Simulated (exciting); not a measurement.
# The Cl K absorption edge of SrCl₂ from the Bethe–Salpeter equation

SrCl₂, cubic, space group Fm3̄m (No. 225); a = 6.977 Å. The absorbing Cl atom has four Sr at 3.02 Å and six Cl at 3.49 Å as nearest neighbours. The all-electron program exciting solved the Bethe–Salpeter equation for the Cl K edge on PBE bands, with 35 empty bands on 4 × 4 × 4 k-points and a Lorentzian half width of 0.45 eV. One curve leaves out the interaction between the excited electron and the core hole.

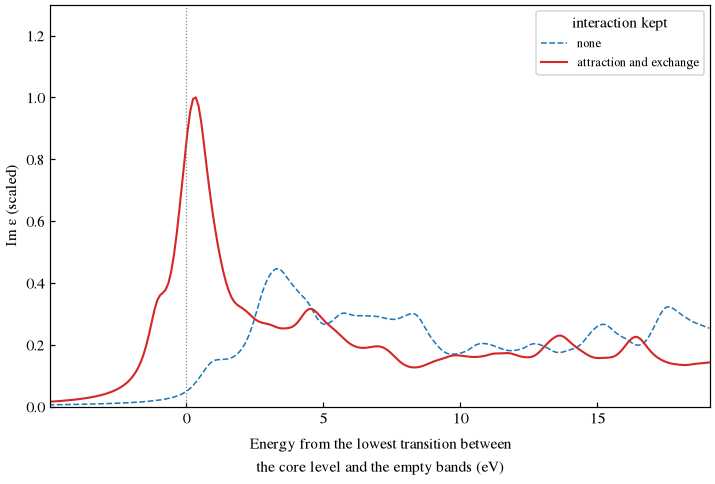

In the range drawn the curve without any interaction is highest at 3.3 eV, the one with the full interaction at 0.3 eV. Of the absorption drawn, the part below 3 eV rises from 13 to 44 %: the attraction between the electron and the hole moves weight down. The first bright line lies 1.1 eV below the plot's zero: there the electron is bound to the core hole, though the broadening merges the line with its neighbours. On 64 k-points such energies aren't converged. Leaving out the exchange part of the interaction changes the curve by at most 1 % of its height. Small wiggles at higher energy come partly from the coarse mesh. Absolute edge energies aren't given, since Kohn–Sham levels miss them by far.

Values given without a source come from calculations.

Measured cost of this study's runs, whether or not they are used above (exciting, PBE, LAPW, SrCl2, 3 atoms), on shared hosts:

| run | k-mesh | empty bands | hardware | runs | wall time |
| --- | --- | --- | --- | --- | --- |
| SCF | 3×3×3 | – | 4 MPI ranks of Intel Xeon at 2.70GHz | 2 | 28 to 33 s each |
| core-level BSE | 4×4×4 | 35 | 4 MPI ranks of Intel Xeon at 2.70GHz | 1 | 31 min |
| independent-particle core spectrum, from stored matrix elements | 4×4×4 | 35 | 4 threads of Intel Xeon at 2.70GHz | 1 | 3 s |
| core-level BSE without exchange, from stored matrix elements | 4×4×4 | 35 | 4 threads of Intel Xeon at 2.70GHz | 1 | 2.3 min |

Each time is that of one step. Some steps read the files of earlier runs, which need not all be listed here.
